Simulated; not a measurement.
# VO₂: crystal structure

VO₂, tetragonal, space group P4₂/mnm (No. 136), with a = 4.584 Å and c = 2.838 Å. This is the relaxed structure, by PBE.

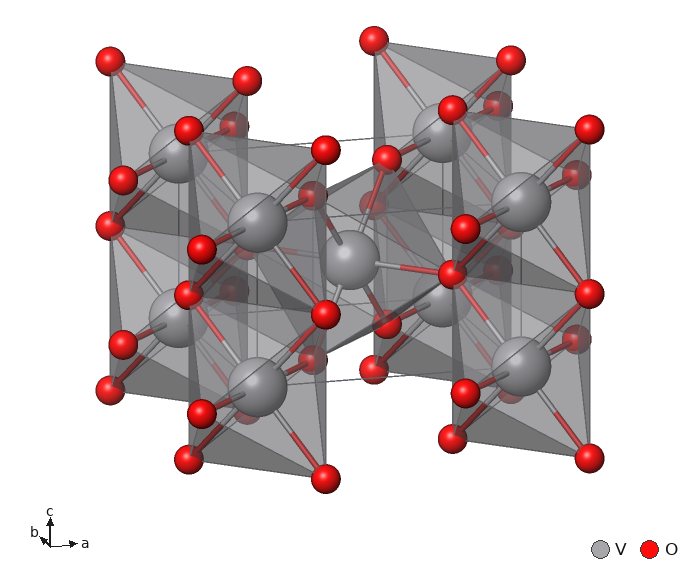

The V atoms sit inside the shaded polyhedra. Thin lines mark the conventional cell. Atoms beyond the cell are drawn where they complete the neighbours of those inside.

Each V has six O neighbours, 1.92–1.95 Å away, at the corners of an octahedron. The VO₆ octahedra share edges and corners with one another. Each O is bound to three V. The bonds link all atoms into one three-dimensional net.

With 2 formula units in a cell of 59.6 Å³ the density is 4.62 g/cm³.

The run (cell relaxation, PBE, spin-polarised, VO2, 6 atoms, k-mesh 8×8×10, cutoff 420 eV) took 39 s on 4 threads of Arm Neoverse V2, shared host.
